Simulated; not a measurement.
**InAs (F-43m): band gap by G0W0 on r2SCAN**

How far does one-shot GW move the r2SCAN gap of InAs (F-43m)?

Program: an electronic-structure code. Level of theory: r2SCAN, then G0W0 on it, plane waves, PAW. Results are calculated unless marked as measured.

The database entry behind the starting cell differs from later determinations by our own check (about 0.4 % short), so it need not match the best structure at ambient conditions.

### 1. The starting structure

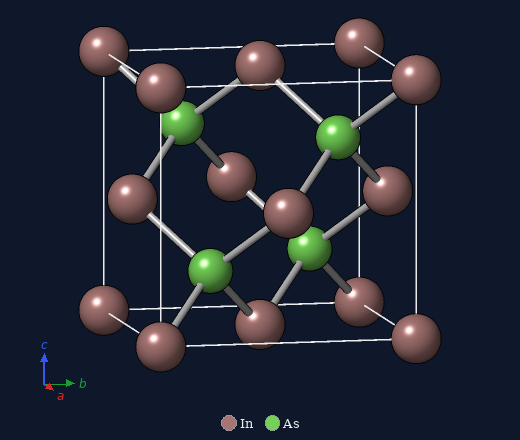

Start, viewed slightly off an axis; indium brown, arsenic green. This picture shows the conventional cell, with its axes. Bonds to atoms that aren't drawn are left out. Some periodic images of atoms are drawn too.

The cell and positions come from the Crystallography Open Database and are kept as given unless a step says otherwise.

The logs state that the PAW files were generated under PBE.

### 2. Bands along the symmetry lines

Levels along a band path and on the mesh show where this functional puts the band edges.

This step: DFT, r2SCAN, plane waves, PAW; PAW set soft_1.

File input.yaml:

```yaml
crystal:
  lattice:
    - [0.0, 3.018, 3.018]
    - [3.018, 0.0, 3.018]
    - [3.018, 3.018, 0.0]
  atoms:
    - { symbol: In, position: [0.0, 0.0, 0.0] }
    - { symbol: As, position: [0.25, 0.25, 0.25] }
kpoints:
  mp_grid: { grid: [6, 6, 6] }
  band_path:
    path:
      - [[0.0, 0.0, 0.0], [-0.5, -0.5, 0.0], [-0.375, -0.375, 0.25]]
      - [[-0.375, 0.0, 0.375], [0.0, 0.0, 0.0], [0.0, 0.0, 0.5], [-0.5, -0.25, 0.25], [-0.5, -0.5, 0.0]]
    npoints: 10
hamiltonian:
  xc: r2scan
  pseudopotentials: { kind: paw, paw: { folder: soft_1 } }
scf:
  occupations: { method: fermi_dirac, width: 0.02 }
  n_extra_bands: 4
output:
  eigenvalues: true
  write_density: true
  write_potential: true
  elf: true
  volumetric_format: npy
```

Command:

```bash
$ dft run input.yaml --threads 3 --pin off --max-ram 92160MiB --backend cuda --events-out ev --progress --plain --runs-dir out --devices 1 --max-vram 13GiB
```

Numbers of over 12 decimals in the logs are rounded to 6 here.

Log:

```text
scf.n_extra_bands = 4 over 14 filled bands (N_el = 28.0): the run solves 18 bands
GPUs: using 1 of 1 available (devices: 1).
Engine: dft, x86_64-unknown-linux-gnu
Pseudopotentials: kind: paw
Pseudopotential: In, paw, valence charge 13, recommended cutoff 500 eV (meta_gga), soft_1/In.paw
Pseudopotential: As, paw, valence charge 15, recommended cutoff 500 eV (meta_gga), soft_1/As.paw
Functional definition: r2SCAN
  parameter k0 = 0.174
  parameter k1 = 0.065
  parameter a1 = 4.9479
  exchange = r2scan_x(k0 = k0, k1 = k1, a1 = a1)
  correlation = r2scan_c
device memory: the entry about to start is reckoned to put 1.1 GiB on a device that reports 41.1 GiB free (of which the cap on the GPU budget leaves the run 13.0 GiB)
GPU FFT provider: cuFFT
GPU libraries: cuBLAS 13.8.2, cuFFT 12.4.0, cuSOLVER 12.3.4
Crystal: 2 atoms, lattice volume = 54.978 Å³
Basis set: ecut = 500 eV, 1411 PW (Γ), exchange–correlation on 128×128×128 points (64 copies of the dense FFT grid, shifted against one another)
Bands: 18, of which v1, the nominal top of the filled ones, is band 14 counted from 1 (13 counted from 0)
Symmetry: 24 space group operations
Space group: F-43m (ITA 216), of the structure as read, at distance tolerance 3.8e-5 Å
k-points: 16 of 216 (time reversal used)
Non-local potential: In, projectors of the file, l = 0: 2, l = 1: 2, l = 2: 2, l = 3: 1
Non-local potential: As, projectors of the file, l = 0: 2, l = 1: 2, l = 2: 3, l = 3: 1
PAW form: soft (Blöchl's): semilocal exchange-correlation on the pseudo side does not see the compensation charge
PAW frozen core: In, regenerated for the run's functional (the file was generated under x = pbe(κ = 0.804, μ = 0.219515), c = pbe(β = 0.066725))
PAW frozen core: As, regenerated for the run's functional (the file was generated under x = pbe(κ = 0.804, μ = 0.219515), c = pbe(β = 0.066725))
PAW one-centre angular grid: In, 590 points (default); XC on 160 Gauss nodes
PAW one-centre angular grid: As, 590 points (default); XC on 160 Gauss nodes
Initial density: superposition of atomic densities (chi_scale 0.1, normalization cell, long waves kept (reshape's long-wave potential 0.00 eV rms))
Initial wavefunctions: pseudopotential atomic-orbital guess
GPU buffer pool allocated for 32768 grid points (all kernels)
GPU transforms: local potential: pruned to the plane-wave sphere, on 30×32×32; band sums: pruned to the plane-wave sphere, on 32×32×32
Functional: x = r2scan, c = r2scan; τ floored in thin density (d = 2e-4 eV/Å³)
iter 1 solved again at ethr=1.73e-3 eV; its pass at ethr=3.10e-3 eV (dr2=4.86e-1 eV) is discarded
SCF iter   1: F=—  HF=-10477.209345 eV  |F-HF|=—  |Δ(HF+E_count)|=         —  Δρ=3.31e-2  dr2=4.90e-1  dr2_τ=1.25e-2  ethr=1.73e-3  ⟨swp⟩=1.0  Hψ=1885  notcnv=0
preconditioner: auto → none  [insulator: Δε(μ)=0.209 eV  Ē_g=15.610 eV  σ=0.020 eV  W_gap=0.99  n_scr=14 (ndim 8)  ℏωp=21.2 eV  f_vac=0.007  D(μ)=0.01/eV (n_scr^D=0)  ε∞_Penn≈2.9]
SCF iter   2: F=—  HF=-10477.212728 eV  |F-HF|=—  |Δ(HF+E_count)|=   3.38e-3  Δρ=1.55e-2  dr2=8.84e-2  dr2_τ=1.11e-3  ethr=1.73e-3  ⟨swp⟩=2.1  Hψ=392  notcnv=0
SCF iter   3: F=—  HF=-10477.222303 eV  |F-HF|=—  |Δ(HF+E_count)|=   9.58e-3  Δρ=2.61e-3  dr2=5.92e-3  dr2_τ=1.57e-4  ethr=3.16e-4  ⟨swp⟩=2.4  Hψ=700  notcnv=0
SCF iter   4: F=—  HF=-10477.219496 eV  |F-HF|=—  |Δ(HF+E_count)|=   2.81e-3  Δρ=8.10e-4  dr2=2.19e-4  dr2_τ=6.62e-6  ethr=2.12e-5  ⟨swp⟩=2.9  Hψ=610  notcnv=0
SCF iter   5: F=—  HF=-10477.219581 eV  |F-HF|=—  |Δ(HF+E_count)|=   8.48e-5  Δρ=2.29e-4  dr2=1.00e-5  dr2_τ=3.84e-7  ethr=7.82e-7  ⟨swp⟩=2.0  Hψ=450  notcnv=0
SCF iter   6: F=—  HF=-10477.219585 eV  |F-HF|=—  |Δ(HF+E_count)|=   3.77e-6  Δρ=7.16e-5  dr2=1.13e-6  dr2_τ=3.66e-8  ethr=3.58e-8  ⟨swp⟩=2.0  Hψ=512  notcnv=0
SCF iter   7: F=-10477.219585 eV  HF=-10477.219585 eV  |F-HF|=3.63e-9  |Δ(HF+E_count)|=   5.35e-7  Δρ=3.23e-6  dr2=6.30e-9  dr2_τ=1.33e-10  ethr=3.57e-10  ⟨swp⟩=2.9  Hψ=1299  notcnv=0
SCF 1 converged in 7 iterations: F = -10477.219585 eV  dr2 = 6.30e-9
  greatest PAW one-centre occupation: 0.999 electrons in one spin orbital (limit 2), on the As atom at site 1 (counted from 0), in its partial waves of l = 2
device memory: the entry about to start is reckoned to put 1.5 GiB on a device that reports 38.9 GiB free (of which the cap on the GPU budget leaves the run 13.0 GiB)
NSCF: frozen V_eff on 62 k-points, pencils in batches of 32, up to order 80
SCF converged after 7 iterations
Free energy (F): -10477.219585 eV
Harris-Foulkes:  -10477.219585 eV  (|F-HF|=3.63e-9)
Internal energy: -10477.219580 eV  (E = F + TS)
E sigma→0 (E₀):  -10477.219583 eV
Entropy (-TS):   -0.000005 eV (-0.003 meV/atom)
Fermi energy:    7.671386 eV
--- Per-component energies (eV) ---
  E_band       = -333.440480
  E_kinetic    = 317.030316
  E_local      = -3472.620417  (includes V_loc(G=0)·N_el)
  E_nonlocal   = -65.637225
  E_hartree    = 1731.191909
  E_xc         = -197.829785
  E_vxc        = -173.149549  (∫ρ·V_xc dr)
  E_paw        = -6261.063057  (= ΣΔE_a)
  E_vpaw       = -412.082216  (= ΣTr[D̂ρ^β])
  E_aug_tail   = -0.000058  (compensation charges beyond the density's cutoff)
  E_vtau       = 10.638539  (kinetic-family band-sum trace: ∫τ·v_τ [+ j·A + Jᵃ·Aᵃ] dr)
  E_ewald      = -2527.799418
  E_core_change = -0.491845  (= ΣΔE_core)
  E_smearing   = -0.000005  (= −TS)
  E_closure    = 0.000000  (closes the sum)
  Σ components = -10477.219585   (vs F -10477.219585, Δ=0.00e0)
--- Band table (eV; the first three rows and the last of 16) ---
  k-point 0: bands = [... 10 lower, -4.8078, 7.5224, 7.5224, 7.5224, 7.7984, 11.8032, 11.8032, 11.8032]
  k-point 1: bands = [... 10 lower, -4.5075, 5.0759, 7.2007, 7.2007, 9.1444, 12.2407, 12.2631, 12.2631]
  k-point 2: bands = [... 10 lower, -3.7628, 2.7072, 6.7037, 6.7037, 9.0167, 12.6282, 12.6282, 14.1479]
  k-point 15: bands = [... 10 lower, -2.6355, 1.6780, 4.6154, 4.6837, 10.9264, 11.3197, 14.4847, 15.0197]
```

Run time: 7.8 s. Hardware: 1 × NVIDIA H100 80GB HBM3 (shared by 6 runs) with 3 threads of AMD EPYC 7R13 (Zen 3), shared host; peak memory 0.99 GiB.

In the SCF lines HF is the Harris–Foulkes energy and dr2 the Hartree energy of the density residual, in eV; the loop may stop once dr2 is under the threshold and the program's other checks hold. Hψ counts applications of the Hamiltonian.

This step gave:

```yaml
filled_bands: 14
gap: 0.2759 eV
valence_top_at: Γ
conduction_bottom_at: Γ
least_direct_gap: 0.2759 eV
```

Over mesh and path the gap is 0.276 eV, direct, at k = Γ.

Electronic bands along the path, in eV, zero at the top of the highest nominally filled band:

```tsv
point	band 11	band 12	band 13	band 14	band 15	band 16	band 17	band 18
Γ	-12.33	0.00	0.00	0.00	0.28	4.28	4.28	4.28
X	-10.20	-5.96	-2.41	-2.41	1.82	2.36	9.87	9.99
U	-10.22	-5.81	-3.38	-2.02	2.42	4.65	7.89	7.95
jump to K	-10.22	-5.81	-3.38	-2.02	2.42	4.65	7.89	7.95
Γ	-12.33	0.00	0.00	0.00	0.28	4.28	4.28	4.28
L	-10.77	-5.90	-1.02	-1.02	1.34	5.05	5.05	7.30
W	-10.14	-5.80	-3.06	-2.96	4.59	4.63	5.52	6.52
X	-10.20	-5.96	-2.41	-2.41	1.82	2.36	9.87	9.99
```

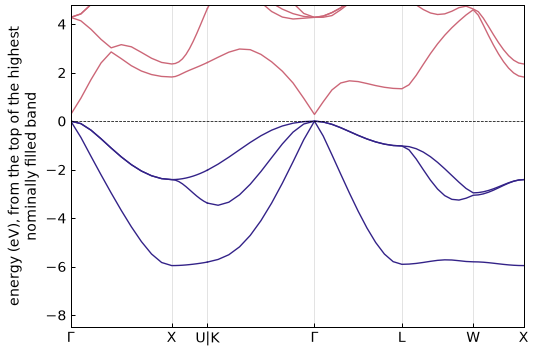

Electronic bands along the path; lines of filled and empty bands in two colours.

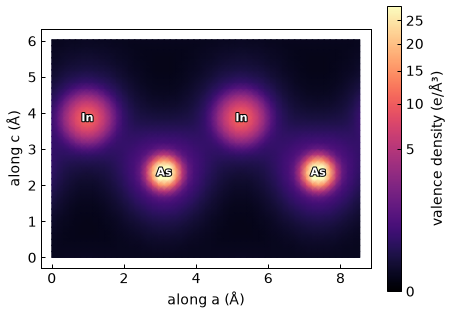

Valence density in the ac plane of a cell with a along [110], b along [-110] and c along [001] of the cube at fractional y = 0.000, with atoms of In and As within 0.2 Å of it. It is the smooth field of the valence electrons, not physical close to the nuclei. The map starts off the cell's origin, so that atoms lie inside it. The colour scale is stretched toward low values.

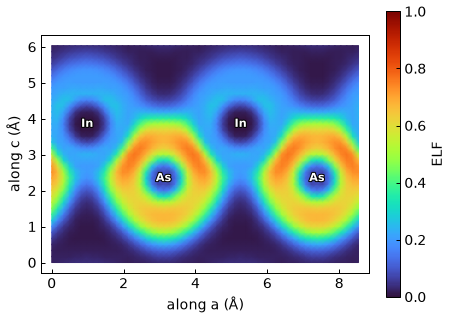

ELF in the ac plane of a cell with a along [110], b along [-110] and c along [001] of the cube at fractional y = 0.000, with atoms of In and As within 0.2 Å of it. It is the smooth field of the valence electrons, not physical close to the nuclei. The map starts off the cell's origin, so that atoms lie inside it.

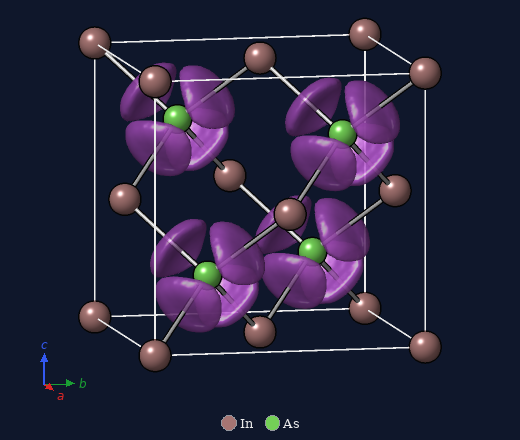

Surface of ELF = 0.68. Bonds to atoms that aren't drawn are left out.

### 3. One-shot GW

G0W0 replaces the xc potential by a self-energy built once from the orbitals of the start. Levels are corrected in the window of bands that the input names, at points of the mesh.

This step: G0W0 on r2SCAN, plane waves, PAW.

File input.yaml:

```yaml
crystal:
  lattice:
    - [0.0, 3.018, 3.018]
    - [3.018, 0.0, 3.018]
    - [3.018, 3.018, 0.0]
  atoms:
    - { symbol: In, position: [0.0, 0.0, 0.0] }
    - { symbol: As, position: [0.25, 0.25, 0.25] }
kpoints:
  mp_grid: { grid: [8, 8, 8] }
hamiltonian:
  xc: r2scan
  pseudopotentials: { kind: paw, source: dft }
scf:
  occupations: { method: fixed }
gw:
  n_empty_bands: 493
  ecut_chi: 250
  qp_bands: [v2, c2]
  qp_kpoints: band_edges
  screening: { model: contour_deformation }
```

Log:

```text
GPUs: using 1 of 1 available (devices: 1).
[...]
GPU FFT provider: cuFFT
GPU libraries: cuBLAS 13.8.2, cuFFT 12.4.0, cuSOLVER 12.3.4
Crystal: 2 atoms, lattice volume = 54.978 Å³
Basis set: ecut = 870 eV, 3143 PW (Γ), exchange–correlation on 180×180×180 points (64 copies of the dense FFT grid, shifted against one another)
Bands: 22, of which v1, the nominal top of the filled ones, is band 18 counted from 1 (17 counted from 0)
Symmetry: 24 space group operations
[...]
k-points: 29 of 512 (time reversal used)
[...]
GPU buffer pool allocated for 91125 grid points (all kernels)
GPU transforms: local potential and band sums: pruned to the plane-wave sphere, on 45×45×45
[...]
SCF iter   7: F=-13846.271649 eV  HF=-13846.271649 eV  |F-HF|=2.57e-9  |Δ(HF+E_count)|=   1.90e-8  Δρ=8.45e-6  dr2=2.28e-8  dr2_τ=4.29e-9  ethr=2.78e-10  ⟨swp⟩=4.1  Hψ=2532  notcnv=0
SCF 1 converged in 7 iterations: F = -13846.271649 eV  dr2 = 2.28e-8
[...]
NSCF: frozen V_eff on 29 k-points, pencils in batches of 32, up to order 88
the band table was solved once the SCF had ended and its energy, with any forces and stress, was formed, with the checks that follow a solve (2982 applications of the Hamiltonian). They found nothing against the state; the energy, forces and stress were not computed again (output.eigenvalues in the input reference)
[...]
NSCF: frozen V_eff on 29 k-points
G₀W₀ screening: q 1/29
[... further progress lines ...]
SCF converged after 7 iterations
Free energy (F): -13846.271649 eV
[...]
Internal energy: -13846.271649 eV  (E = F + TS)
E sigma→0 (E₀):  -13846.271649 eV
Fermi energy:    8.588113 eV
[...]
--- Band table (eV; the first three rows and the last of 29) ---
  k-point 0: bands = [... 14 lower, -3.7407, 8.5881, 8.5881, 8.5881, 8.8699, 12.8735, 12.8735, 12.8735]
  k-point 1: bands = [... 14 lower, -3.5693, 6.8053, 8.3917, 8.3917, 10.0500, 13.0392, 13.1637, 13.1637]
  k-point 2: bands = [... 14 lower, -3.1007, 4.8761, 8.0007, 8.0007, 10.2246, 13.6088, 13.6088, 14.2026]
  k-point 28: bands = [... 14 lower, -1.5584, 2.7913, 5.5335, 5.6329, 13.1850, 13.2172, 14.1072, 15.1072]
--- G₀W₀: contour deformation, 9 samples at zero and on the imaginary axis and 3 off it, 512 q-points, 493 empty bands' worth ---
  eigenvalues of the whole cell's RPA ε∞ on this k-mesh (on a slab, of 1 + 4πα/V) = 77.0558, 77.0558, 77.0558; static W/v taken at q = 0 is 0.012978
  bands read: the sum over 511 bands ends inside a degenerate multiplet in 3 slots, whose members it reads at an even weight; the widest, k=1: bands 511 to 512 (counted from 1) at 1/2 each
  gw.qp_kpoints: band_edges: 13 of 29 stored k-points solved, in 1 pass; an edge of the gap read off the rows below is read off those points alone
    valence top: of the k-points left out ik 10 came nearest to being solved in a further pass, in band 18 (counted from 1, as in the quasiparticle table): it holds the edge there only if its correction is more favourable than any solved in that band by at least 0.638 eV; those differ by 0.048 eV
    conduction bottom: of the k-points left out ik 18 came nearest to being solved in a further pass, in band 19 (counted from 1, as in the quasiparticle table): it holds the edge there only if its correction is more favourable than any solved in that band by at least 1.856 eV; those differ by 0.134 eV
    ik  band        ε_KS         Σx   Σc(E_QP)       V_xc       Z   E_QP_lin       E_QP  E_QP is
     0    17      8.5881   -16.5113     0.7758   -15.3561  0.7356     8.1883     8.2088  root
     0    18      8.5881   -16.5113     0.7758   -15.3561  0.7356     8.1883     8.2088  root
     0    19      8.8699   -11.2641    -3.4502   -14.5309  0.7552     8.6887     8.6865  root
     0    20     12.8735    -7.4383    -4.2115   -11.5610  0.7371    12.7855    12.7848  root
     1    17      8.3917   -16.3415     0.8507   -15.1042  0.7345     7.9833     8.0051  root
     1    18      8.3917   -16.3415     0.8507   -15.1042  0.7345     7.9833     8.0051  root
     1    19     10.0500   -10.9222    -3.4176   -14.1846  0.7481     9.8966     9.8949  root
     1    20     13.0392    -7.7434    -4.2513   -11.8607  0.7338    12.9066    12.9052  root
     2    17      8.0007   -16.1170     1.0176   -14.6993  0.7314     7.5765     7.6008  root
     2    18      8.0007   -16.1170     1.0176   -14.6993  0.7314     7.5765     7.6008  root
     2    19     10.2246    -9.5427    -3.7467   -13.1655  0.7510    10.1018    10.1007  root
     2    20     13.6088    -7.4244    -4.4430   -11.7721  0.7257    13.5143    13.5135  root
     3    17      7.6831   -15.9926     1.1545   -14.4286  0.7289     7.2474     7.2735  root
     3    18      7.6831   -15.9926     1.1545   -14.4286  0.7289     7.2474     7.2735  root
     3    19     10.0217    -9.3492    -3.7281   -12.9510  0.7529     9.8966     9.8954  root
     3    20     13.6898    -7.0938    -4.4176   -11.4064  0.7266    13.5858    13.5849  root
     4    17      7.5660   -15.9543     1.2046   -14.3370  0.7278     7.1265     7.1533  root
     4    18      7.5660   -15.9543     1.2046   -14.3370  0.7278     7.1265     7.1533  root
     4    19      9.9288    -9.3637    -3.7094   -12.9453  0.7535     9.8022     9.8010  root
     4    20     13.6466    -6.9693    -4.3810   -11.2426  0.7278    13.5398    13.5389  root
     5    17      8.0457   -16.0161     0.9690   -14.6519  0.7319     7.6272     7.6506  root
     5    18      8.0457   -16.0161     0.9690   -14.6519  0.7319     7.6272     7.6506  root
     5    19     10.6624   -11.3694    -3.5334   -14.7673  0.7425    10.5283    10.5269  root
     5    20     12.1755    -7.0773    -4.0335   -10.9764  0.7454    12.0424    12.0411  root
     8    17      6.6995   -15.3996     1.3908   -13.5907  0.7186     6.2529     6.2815  root
     8    18      7.3028   -15.7780     1.3065   -14.0540  0.7251     6.8573     6.8854  root
     8    19     10.8603    -9.5137    -3.8645   -13.2713  0.7459    10.7543    10.7534  root
     8    20     13.2234    -6.6151    -4.2951   -10.7625  0.7331    13.0774    13.0757  root
    11    17      7.4658   -15.4985     1.1499   -13.9411  0.7268     7.0323     7.0584  root
    11    18      8.3382   -16.3862     0.8904   -15.1047  0.7340     7.9246     7.9472  root
    11    19     10.7905   -10.3450    -3.8393   -14.0812  0.7431    10.6882    10.6874  root
    11    20     12.9441    -7.7192    -4.1772   -11.7342  0.7350    12.7841    12.7820  root
    12    17      7.1162   -15.5894     1.3759   -13.7961  0.7220     6.6705     6.6988  root
    12    18      7.1162   -15.5894     1.3759   -13.7961  0.7220     6.6705     6.6988  root
    12    19     11.1699    -7.2018    -3.8119   -10.8719  0.7523    11.0297    11.0282  root
    12    20     11.7465    -8.9891    -4.1645   -13.0407  0.7362    11.6346    11.6336  root
    17    17      6.4259   -15.3713     1.6723   -13.2731  0.7128     5.9695     6.0000  root
    17    18      6.4259   -15.3713     1.6723   -13.2731  0.7128     5.9695     6.0000  root
    17    19     10.5768    -6.8060    -3.6512   -10.2722  0.7568    10.3941    10.3917  root
    17    20     11.3009    -7.9007    -3.9675   -11.7541  0.7465    11.1879    11.1868  root
    20    17      6.1790   -15.2969     1.7756   -13.0941  0.7092     5.7208     5.7518  root
    20    18      6.1790   -15.2969     1.7756   -13.0941  0.7092     5.7208     5.7518  root
    20    19     10.4130    -6.4953    -3.6134    -9.9010  0.7582    10.2081    10.2052  root
    20    20     10.9493    -8.0322    -3.8457   -11.7719  0.7502    10.8441    10.8433  root
    23    17      5.7905   -15.1383     1.8510   -12.8661  0.7002     5.3394     5.3694  root
    23    18      6.8902   -15.4535     1.4522   -13.5775  0.7201     6.4369     6.4664  root
    23    19     11.7791    -9.2741    -4.2052   -13.4052  0.7358    11.7056    11.7051  root
    23    20     12.9896    -6.3408    -4.1841   -10.3409  0.7362    12.8082    12.8056  root
    28    17      5.5335   -15.1008     2.0862   -12.5937  0.6924     5.0822     5.1125  root
    28    18      5.6329   -14.5273     1.9397   -12.1620  0.6975     5.1756     5.2073  root
    28    19     13.1850    -6.9443    -4.2225   -10.9844  0.7287    13.0050    13.0025  root
    28    20     13.2172    -9.4693    -4.8520   -14.3083  0.7058    13.2043    13.2042  root
```

Elapsed: 5.9 min, on 1 × NVIDIA H100 80GB HBM3 (shared by 6 runs) with 3 threads; peak memory 4 GiB.

Numbers from this step:

| Quantity | Value |
| --- | --- |
| bands summed | 511 |
| RPA ε∞ on this mesh (eigenvalues) | 77.06, 77.06, 77.06 |
| plane waves in the screening matrix | 531 |
| q-points in the mesh | 512 |
| G0W0 gap over the corrected points | 0.4777 eV |
| k of the valence top | 0, 0, 0 |
| k of the conduction bottom | 0, 0, 0 |
| starting gap on the mesh | 0.2817 eV |
| Z at the valence top | 0.7356 |
| Z at the conduction bottom | 0.7552 |
| least direct G0W0 gap over the corrected points | 0.4777 eV |

Over 13 of 29 irreducible mesh points the G0W0 gap is 0.478 eV, direct, at k = Γ. The r2SCAN gap of this run on the mesh is 0.282 eV. The two states that bound the G0W0 gap lie that far apart at the start, so the correction of the gap is 0.478 − 0.282 = +0.196 eV. The start of this run differs from the step before in mesh (6×6×6 and 8×8×8), files (soft_1 PAW and hard PAW), plane-wave cutoff (500 eV and 870 eV) and occupations.

Labels follow the order of the start: v1 is the top filled band, c1 the lowest empty one; levels that stay degenerate share a row, the window can cut a multiplet, doubted levels are not marked in this list, bands outside the window were not corrected, and the list may be a part of the corrected levels. Levels before and after the correction, in eV, zero at the valence-band top of each column:

```tsv
	conduction bottom	valence top
Kohn-Sham	0.28	0.00
G0W0	0.48	0.00
```

```tsv
	level	occupation	energy (eV)
Kohn-Sham	Γ v2-v1	2	0.000
Kohn-Sham	Γ c1	0	0.282
Kohn-Sham	Γ c2	0	4.285
G0W0	Γ v2-v1	2	0.000
G0W0	Γ c1	0	0.478
G0W0	Γ c2	0	4.576
```

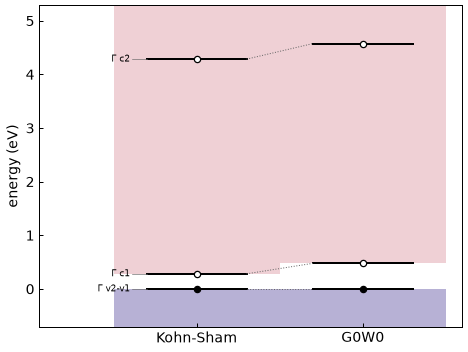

Levels before and after the correction. Shaded: valence and conduction bands. Filled marks are occupied levels, open marks empty ones.

The parts of the quasiparticle energy for the two states that bound the G0W0 gap, in eV on the run's own scale (QP = start + Σx + Σc − Vxc, with Σc at the quasiparticle energy):

```tsv
edge	k	band	start	Σx	Σc	Vxc	Z	QP
valence top	Γ	17	8.588	−16.511	0.776	−15.356	0.736	8.209
conduction bottom	Γ	19	8.870	−11.264	−3.450	−14.531	0.755	8.687
```

[end of part 1 of 2]

[Paths, hosts, dates, memory and timing lines, banners, echoed tables and standing remarks are left out of the program output.]

[Logs are printed without paths, hosts, clocks, repeated set-up lines and the standing remarks that a program may print on its own settings, such as how far it seeks lower states.]

[Runs of the session that timed out or met a known fault of the program may be left out.]

[Cells called generated may have been cut or substituted from an entry of the Crystallography Open Database or the Materials Project.]

[Hosts, paths, dates, database ids (printed as entryN), source tags and the programs' standing remarks are cut or masked in the printed files.]

[Where an RPA ε∞ is given, it is that of the G0W0 mesh and is not shown converged in it. Names of k-points follow the symmetry that the program found, which can be lower than the space group named. Band edges on a path are those of the sampled points; other points can move an edge, and change direct to indirect where valleys lie close.]

[Hybrid gaps are those of their k-mesh and are not shown converged in it.]
